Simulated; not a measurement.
# GeN2H (quartet): inputs that go wrong

2 inputs are run for GeN2H (quartet) as typed; the log has to tell whether the result can be used and what must change.

The runs use an electronic-structure code, Gaussian basis; the settings change from run to run.

17 further runs of the same task are left out: 9 that didn't finish, 8 set aside as unsound or not needed.

## 1. What is computed

The geometry is a PBE0/def2-TZVP stationary point (not a proven minimum) of the parent state, kept for this charge and spin. No spin-orbit coupling is included. The filled d shell of Ge may be among the frozen orbitals whatever the setting's name suggests; the logs give the count.

4 atoms, charge 0, spin multiplicity 4.

Atoms are counted from 1 here; the program's logs count them from 0.

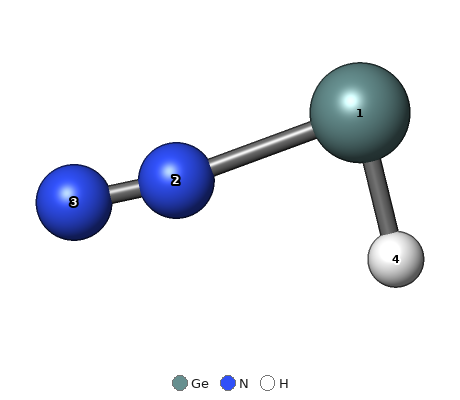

The geometry (germanium teal, nitrogen blue, hydrogen white); atoms are numbered from 1 in the order of the file.

## 2. Try 1

File in.yaml:

```yaml
crystal:
  periodic: [false, false, false]
  atoms:
    - {symbol: Ge, position_ang: [0.000000, -0.016623, 0.381134]}
    - {symbol: N, position_ang: [0.000000, 0.039828, -0.709432]}
    - {symbol: N, position_ang: [0.000000, -0.012918, -1.290625]}
    - {symbol: H, position_ang: [0.000000, 0.824071, 0.326079]}
basis:
  gaussian: {orbitals: def2-SVP}
magnetization: {spin_polarized: false, initial_magnetization: 3}
hamiltonian: {xc: {name: PBE}}
correlation: {method: ccsd, electrons: outside_noble_gas}
```

Run with:

```bash
> dft run in.yaml --threads 1 --pin off --events-out ev --progress --plain --max-ram 2393MiB
```

The log of the run (excerpt; [...] marks lines left out):

```text
Functional definition: PBE
  name "PBE"
  cite "Perdew, Burke & Ernzerhof, Phys. Rev. Lett. 77, 3865 (1996) doi:10.1103/PhysRevLett.77.3865"
  parent pbe
[...]
648 factors; integrals over basis functions are off by at most 8.2e-4 eV
[...]
mean field -59348.66467891 eV, -2181.0231989802 hartree, gradient 7.5e-6 eV, S^2 3.750000; 0 other end points of the search recorded, 0 dependent functions left out
[...]
16 core orbitals not correlated: weight in the atoms' cores, before any rotation towards them, 0.916 or more for the frozen orbitals, at most 0.050 for the correlated occupied ones
reference -59299.03652496 eV, -2179.1993979617 hartree; 9, 6 occupied and 40, 43 virtual orbitals, 648 factors
second order -7.66093624 eV of doubles, -0.33055983 eV of singles
cycle   1  -8.32492682 eV  change   -3.3e-1 eV  update   4.3e-2
[...]
cycle  11  -8.49381918 eV  change   -1.9e-6 eV  update   1.4e-5
Total energy: -59307.53034414 eV, -2179.5115400592 hartree
```

It took 7 s on 1 thread of Arm Neoverse V1, shared host.

**Diagnosis.** The run converged, which proves nothing about the input. The coordinates are scaled by the bohr-ångström factor. The shortest distance is 0.58 Å, against 1.10 Å in the geometry of step 1. Its energy belongs to another geometry. Fix: restore the coordinates in ångström.

## 3. Try 2

File in.yaml:

```yaml
crystal:
  periodic: [false, false, false]
  atoms:
    - {symbol: Ge, position_ang: [0.000000, -0.031412, 0.720207]}
    - {symbol: N, position_ang: [0.000000, 0.075260, -1.340574]}
    - {symbol: N, position_ang: [0.000000, -0.024411, -2.438823]}
    - {symbol: H, position_ang: [0.000000, 1.557202, 0.616174]}
basis:
  gaussian: {orbitals: aug-cc-pVTZ}
magnetization: {spin_polarized: false, initial_magnetization: 3}
correlation: {method: ccsdtq, electrons: all}
accuracy: high
```

The command is unchanged.

The log of the run:

```text
Functional definition: HF
  name "HF"
  cite "Fock, Z. Phys. 61, 126 (1930) doi:10.1007/BF01340294"
  parent pbe
  exchange = exact_x
  correlation = 0
2547 factors; integrals over basis functions are off by at most 4.6e-9 eV
mean field evaluation 1: about -59444.7868 eV, gradient 3.2e1 eV
mean field evaluation 2: about -59444.7910 eV, gradient 3.2e1 eV
mean field evaluation 4: about -59449.0049 eV, gradient 1.2e1 eV
mean field evaluation 8: about -59450.9223 eV, gradient 9.0e-1 eV
mean field evaluation 16: about -59450.9291 eV, gradient 1.7e-8 eV
mean field evaluation 32: about -59447.6383 eV, gradient 3.9e0 eV
mean field evaluation 64: about -59448.2051 eV, gradient 6.2e0 eV
mean field evaluation 96: about -59448.1381 eV, gradient 1.0e1 eV
mean field evaluation 128: about -59449.9368 eV, gradient 2.1e-1 eV
mean field evaluation 160: about -59446.6948 eV, gradient 5.9e0 eV
mean field evaluation 192: about -59446.5647 eV, gradient 1.1e0 eV
mean field evaluation 224: about -59445.9637 eV, gradient 1.1e0 eV
mean field evaluation 256: about -59447.8533 eV, gradient 4.2e0 eV
mean field evaluation 288: about -59446.6020 eV, gradient 3.2e0 eV
mean field evaluation 320: about -59446.3386 eV, gradient 4.2e-2 eV
mean field evaluation 352: about -59443.2870 eV, gradient 6.1e0 eV
mean field -59450.92913610 eV, -2184.7813484647 hartree, gradient 4.9e-8 eV, S^2 3.750000; 3 other end points of the search recorded, 0 dependent functions left out
Error: SIGTERM received: run cancelled behind 376 evaluations of the mean field
```

Run time: 79 s. Hardware: 1 thread of Arm Neoverse V1, shared host.

What is wrong: The run was cut at its time limit. The job is too large for the time given. Cure: a smaller basis or space, or a lower level; a longer limit helps only where the log shows it near its end.

## 4. Summary

```
try                       level                  ended                                                   cause  time
  1               CCSD/def2-SVP              converged  the coordinates are scaled by the bohr-ångström factor   7 s
  2  CCSDTQ on ROHF/aug-cc-pVTZ  cut at its time limit                 the job is too large for the time given  79 s
```

1 converged, 1 cut at its time limit. The input that converges on a wrong geometry or spin is the dangerous one: no error points at it, so geometry and ⟨S²⟩ have to be checked.
